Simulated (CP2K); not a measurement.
# C6H12O (2-hexanone), step by step

We compute a structure relaxation (PM3), then vibrational wavenumbers of C6H12O (2-hexanone). 

The results are computed with CP2K 2026.2.

3 further runs of the same task are left out: 2 that didn't finish, 1 set aside as unsound or not needed.

**What was measured.**

From CRC Handbook of Chemistry and Physics, for the gas at 298.15 K: heat of formation -66.7 kcal/mol.

The results are compared with them further down.

### 1 Starting point

C6H12O: 19 atoms, total charge 0, spin state singlet. As SMILES, `CCCCC(C)=O`. Geometry: relaxed at GFN2-xTB. This is one conformer, not always the lowest. The run starts from this shape.

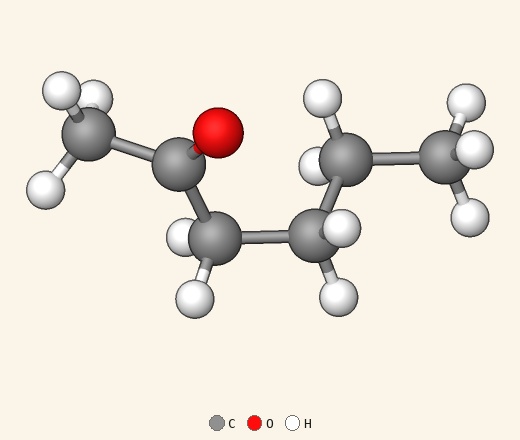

The structure, seen from a chosen angle (carbon grey, oxygen red, hydrogen white).

### 2 A geometry optimisation at PM3 (run 1)

Contents of mol.inp:

```
&GLOBAL
  PROJECT mol
  RUN_TYPE GEO_OPT
  PRINT_LEVEL LOW
&END

&FORCE_EVAL
  METHOD QUICKSTEP
  &DFT
    &QS
      METHOD PM3
      EPS_DEFAULT 1.0E-10
      &SE
        &COULOMB
          CUTOFF [angstrom] 50
          RC_RANGE [angstrom] 0
        &END
        &EXCHANGE
          CUTOFF [angstrom] 50
          RC_RANGE [angstrom] 0
        &END
      &END
    &END
    &POISSON
      PERIODIC NONE
      POISSON_SOLVER ANALYTIC
    &END
    &SCF
      SCF_GUESS ATOMIC
      EPS_SCF 1.0E-07
      MAX_SCF 150
      ADDED_MOS 8
      &DIAGONALIZATION
        ALGORITHM STANDARD
      &END
      &MIXING
        METHOD DIRECT_P_MIXING
        ALPHA 0.4
      &END
    &END
    &PRINT
      &MOMENTS
        PERIODIC F
        REFERENCE COM
        MAX_MOMENT 1
      &END
      &MULLIKEN OFF
      &END
      &HIRSHFELD OFF
      &END
    &END
  &END
  &SUBSYS
    &CELL
      ABC 16.1 14.4 14.6
      PERIODIC NONE
    &END
    &COORD
      C     -2.280450    -0.980790     1.385050
      C     -0.867000    -0.648280     0.924690
      C     -0.782520    -0.529630    -0.595380
      C      0.637330    -0.202880    -1.056690
      C      1.039610     1.219130    -0.716820
      C      2.516340     1.405570    -0.468280
      O      0.251310     2.127680    -0.662550
      H     -2.608850    -1.927110     0.959690
      H     -2.321850    -1.058660     2.468970
      H     -2.973360    -0.204300     1.069750
      H     -0.181030    -1.428010     1.267150
      H     -0.552320     0.295960     1.373990
      H     -1.450030     0.265540    -0.931650
      H     -1.108410    -1.466550    -1.052360
      H      0.695160    -0.285340    -2.146480
      H      1.354640    -0.906390    -0.631100
      H      2.763170     2.462980    -0.424920
      H      2.770860     0.943170     0.484240
      H      3.097400     0.917930    -1.247310
    &END
    &TOPOLOGY
      &CENTER_COORDINATES
      &END
    &END
  &END
&END

&MOTION
  &GEO_OPT
    OPTIMIZER LBFGS
    MAX_ITER 100
    MAX_FORCE 1.0E-04
    RMS_FORCE 6.7E-05
  &END
  &PRINT
    &TRAJECTORY
      &EACH
        GEO_OPT 1
      &END
    &END
    &FORCES ON
      &EACH
        GEO_OPT 1
      &END
    &END
    &RESTART OFF
    &END
    &RESTART_HISTORY OFF
    &END
  &END
&END
```

The run is started by

```bash
$ OMP_NUM_THREADS=1 cp2k.psmp -i mol.inp > mol.out 2>&1
```

What it wrote:

```text
CP2K| version string:                                       CP2K version 2026.2
[...]
 GLOBAL| Method name                                                        CP2K
[...]
 GLOBAL| Run type                                                        GEO_OPT
[...]
                             - Atoms:                                         19
[...]
                             - Spherical basis functions:                     40
[...]
 Number of electrons:                                                         42
[...]
     1 P_Mix/Diag. 0.40E+00    0.0     0.84445621       -31.3280904371 -3.13E+01
[...]
  *** SCF run converged in    23 steps ***
[...]
 ENERGY| Total FORCE_EVAL ( QS ) energy [hartree]            -43.754372773343761
[...]
 OPT| Step number                                                              1
[...]
 OPT| Total energy [hartree]                                      -43.7557049022
[...]
 OPT| Step number                                                             52
[...]
 OPT| Total energy [hartree]                                      -43.7571027901
[...]
 OPT| Step number                                                             53
[...]
 OPT| Total energy [hartree]                                      -43.7571031271
[...]
 ***                    GEOMETRY OPTIMIZATION COMPLETED                      ***
[...]
     8 DIIS/Diag.  0.97E-07    0.0     0.00000006       -43.7571031271 -1.38E-12
  *** SCF run converged in     8 steps ***
  Core-core repulsion energy [eV]:                           4099.14224763832226
  Core Hamiltonian energy [eV]:                             -1803.24795472311803
  Two-electron integral energy [eV]:                        -6973.17124511707607
  Electronic energy [eV]:                                   -5289.83357728165629
  Total energy [eV]:                                        -1190.69132964333426
  Atomic reference energy [eV]:                              1187.75950665866435
  Heat of formation [kcal/mol]:                               -67.60944952932188
[...]
 SE_DIPOLE| Moment [Debye]         -1.55857832       2.07050900      -0.07881376
 SE_DIPOLE| Derivative [a.u.]       0.00000000       0.00000000       0.00000000
 ENERGY| Total FORCE_EVAL ( QS ) energy [hartree]            -43.757103127132936
[...]
```

Wall time 3.9 s (1 thread of Arm Neoverse N1, shared host); peak memory 0.14 GiB.

Steps, from the record of the run:

| step | energy from the first frame kept (eV) | largest force (eV/Å) |
| --- | --- | --- |
| 1 | 0.0000 | 1.1747 |
| 4 | -0.0193 | 0.3659 |
| 7 | -0.0317 | 0.1638 |
| 10 | -0.0338 | 0.2243 |
| 13 | -0.0352 | 0.0528 |
| 16 | -0.0360 | 0.0230 |
| 19 | -0.0364 | 0.0492 |
| 22 | -0.0367 | 0.0218 |
| 25 | -0.0368 | 0.0142 |
| 28 | -0.0369 | 0.0192 |
| 31 | -0.0371 | 0.0348 |
| 34 | -0.0374 | 0.0164 |
| 37 | -0.0375 | 0.0205 |
| 40 | -0.0376 | 0.0378 |
| 43 | -0.0378 | 0.0135 |
| 46 | -0.0379 | 0.0199 |
| 49 | -0.0380 | 0.0284 |
| 52 | -0.0380 | 0.0071 |
| 54 | -0.0380 | 0.0054 |

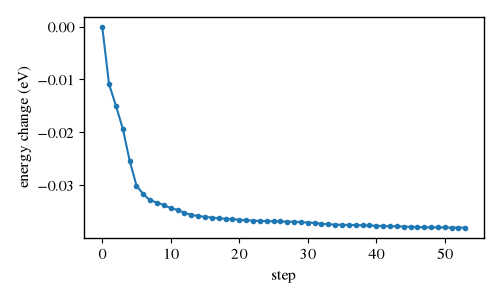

Energy along the run.

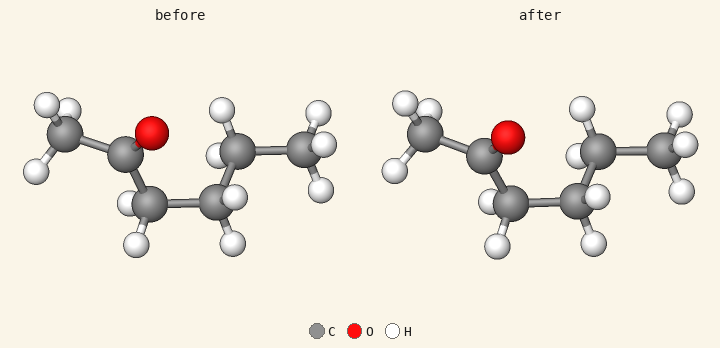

Before and after, at one scale.

After the run. Some bond lengths: C1–C2 1.512 Å, C2–C3 1.521 Å, C3–C4 1.519 Å, C4–C5 1.516 Å, C5–C6 1.506 Å, C5–O7 1.216 Å, C1–H8 1.098 Å, C1–H9 1.097 Å, C1–H10 1.098 Å, C2–H11 1.108 Å, C2–H12 1.108 Å, C3–H13 1.109 Å, C3–H14 1.109 Å, C4–H15 1.108 Å, C4–H16 1.109 Å, C6–H17 1.098 Å. Some angles: C1–C2–C3 111.3°, C2–C3–C4 112.3°, C3–C4–C5 114.4°, C4–C5–C6 115.1°, C4–C5–O7 123.2°, C6–C5–O7 121.8°, C1–C2–H11 109.9°, C1–C2–H12 110.0°, C3–C2–H11 110.0°, C3–C2–H12 109.9°.

### 3 Vibrational wavenumbers at PM3 (run 2)

Contents of qs.inp:

```
&GLOBAL
  PROJECT_NAME qs
  RUN_TYPE VIBRATIONAL_ANALYSIS
  PRINT_LEVEL LOW
&END GLOBAL

! normal modes by finite differences
&VIBRATIONAL_ANALYSIS
  DX 0.01
  INTENSITIES T
  NPROC_REP 1
  &PRINT
    &PROGRAM_RUN_INFO ON
    &END PROGRAM_RUN_INFO
  &END PRINT
&END VIBRATIONAL_ANALYSIS

&FORCE_EVAL
  METHOD Quickstep
  &DFT
    &QS
      METHOD PM3
      EPS_DEFAULT 1.0E-10
      &SE
        &COULOMB
          CUTOFF [angstrom] 50
          RC_RANGE [angstrom] 0
        &END COULOMB
        &EXCHANGE
          CUTOFF [angstrom] 50
          RC_RANGE [angstrom] 0
        &END EXCHANGE
      &END SE
    &END QS
    ! isolated system
    &POISSON
      PERIODIC NONE
      POISSON_SOLVER ANALYTIC
    &END POISSON
    ! SCF settings
    &SCF
      SCF_GUESS ATOMIC
      EPS_SCF 1.0E-08
      MAX_SCF 150
      ADDED_MOS 8
      &DIAGONALIZATION
        ALGORITHM STANDARD
      &END DIAGONALIZATION
      &MIXING
        METHOD DIRECT_P_MIXING
        ALPHA 0.4
      &END MIXING
    &END SCF
    &PRINT
      &MOMENTS
        PERIODIC F
        REFERENCE COM
        MAX_MOMENT 1
      &END MOMENTS
      &MULLIKEN OFF
      &END MULLIKEN
      &HIRSHFELD OFF
      &END HIRSHFELD
    &END PRINT
  &END DFT
  ! atoms, cell and kinds
  &SUBSYS
    &CELL
      ABC 16.1 14.4 14.6
      PERIODIC NONE
    &END CELL
    &COORD
      C      5.713019     5.932031     8.521016
      C      7.117837     6.270421     8.075527
      C      7.195609     6.425322     6.564399
      C      8.601445     6.751789     6.091092
      C      9.040204     8.176934     6.363939
      C     10.504311     8.345070     6.675534
      O      8.283486     9.127513     6.312969
      H      5.365606     4.986832     8.082740
      H      5.655565     5.828040     9.611977
      H      4.996424     6.710625     8.227016
      H      7.821404     5.483324     8.413256
      H      7.456824     7.203556     8.567513
      H      6.486166     7.207854     6.227447
      H      6.858417     5.487134     6.079567
      H      8.674767     6.591650     4.996695
      H      9.326859     6.047412     6.546785
      H     10.805170     9.397797     6.754363
      H     10.748232     7.857544     7.628782
      H     11.120277     7.878408     5.895717
    &END COORD
    &TOPOLOGY
      &CENTER_COORDINATES
      &END CENTER_COORDINATES
    &END TOPOLOGY
  &END SUBSYS
&END FORCE_EVAL
```

The run is started by

```bash
$ OMP_NUM_THREADS=1 cp2k.psmp qs.inp > qs.out
```

What it wrote:

```text
CP2K| version string:                                       CP2K version 2026.2
[...]
 GLOBAL| Method name                                                        CP2K
[...]
 GLOBAL| Run type                                           VIBRATIONAL_ANALYSIS
[...]
                             - Atoms:                                         19
[...]
                             - Spherical basis functions:                     40
[...]
  Dipole moment [Debye]
    X=   -1.55888033 Y=    2.07065089 Z=   -0.07880927     Total=     2.59305108
 VIB| REPLICA Nr.    1- Energy and Forces for particle:   15  coordinate: X + DX
[...]
 VIB|Frequency (cm^-1) -1.4491727727E+01    6.4361912847E+01    7.2696871759E+01
 VIB|IR int (KM/Mole)   2.3460767842E+00    5.3393017575E-01    9.8214209830E-01
[...]
 VIB|Frequency (cm^-1)  3.0779065872E+03    3.0812820634E+03    3.0841061566E+03
 VIB|IR int (KM/Mole)   3.4542709874E-02    3.2290951333E+00    1.6849369986E-02
[...]
 VIB|Frequency (cm^-1)  3.0892522997E+03    3.1795279340E+03    3.1807480071E+03
 VIB|IR int (KM/Mole)   5.2786205983E+00    5.6369229522E+00    7.1582490451E-02
[...]
```

It took 11 s on 1 thread of Arm Neoverse N1, shared host; peak memory 0.14 GiB.

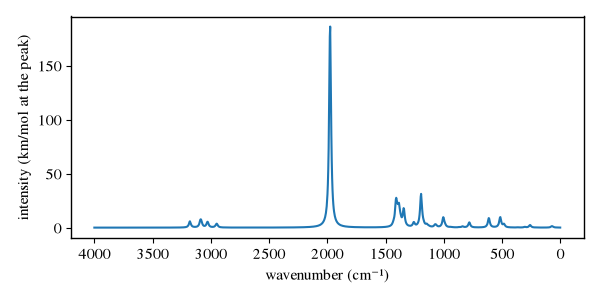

Harmonic infrared spectrum, unscaled, lines broadened by 10 cm⁻¹.

### 4 What came out

```
                               quantity                 value
    run 1, PM3: total energy at the end          -43.75710 Eh
              run 1, PM3: dipole moment                2.59 D
          run 1, PM3: heat of formation        -67.6 kcal/mol
 run 2, PM3: lowest harmonic wavenumber  14i cm⁻¹ (imaginary)
run 2, PM3: highest harmonic wavenumber             3181 cm⁻¹
```

The optimisation (run 1, PM3) took 53 steps. The measured heat of formation at 298 K is -66.7 kcal/mol (CRC Handbook of Chemistry and Physics); the method is off by -1.0 kcal/mol. 1 mode is imaginary (lowest 14i cm⁻¹); so small a value may be numerical noise or a very soft motion.
